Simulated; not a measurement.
# Cs₃Pb₂Cl₇: electron bands

A slab with the composition Cs₃Pb₂Cl₇, 11.2 Å thick, a = 5.605 Å in the plane. The bands below were computed with LDA and spin–orbit coupling (a plane-wave cutoff of 420 eV and 6 × 6 × 1 k-points). Zero is the top of the valence band.

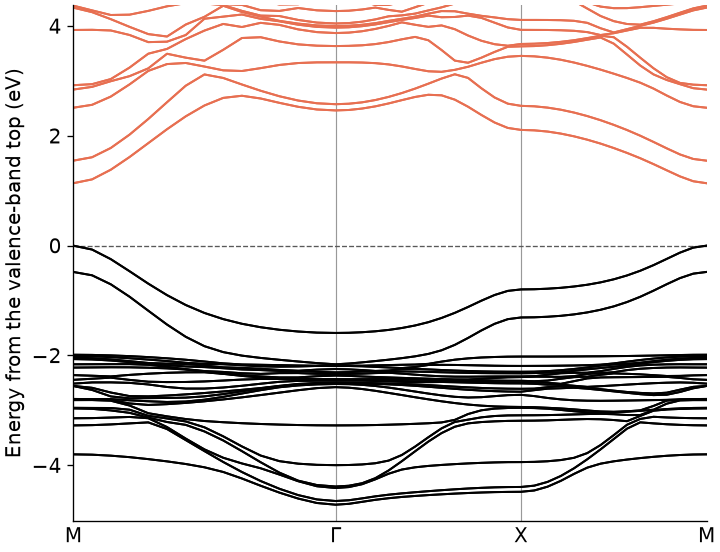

Both band edges lie at M on this path. The gap is 1.14 eV and direct on this path, to within 0.01 eV. The top valence bands (21 of them) reach down to −4.7 eV. Gaps from LDA tend to fall short of measured ones, often by a third or more.

The run (SCF, fields at the nuclei and bands, LDA, spin-orbit, Cs3Pb2Cl7, 12 atoms, k-mesh 6×6×1, cutoff 420 eV) took 13 min on 4 threads of Arm Neoverse V2, shared host.
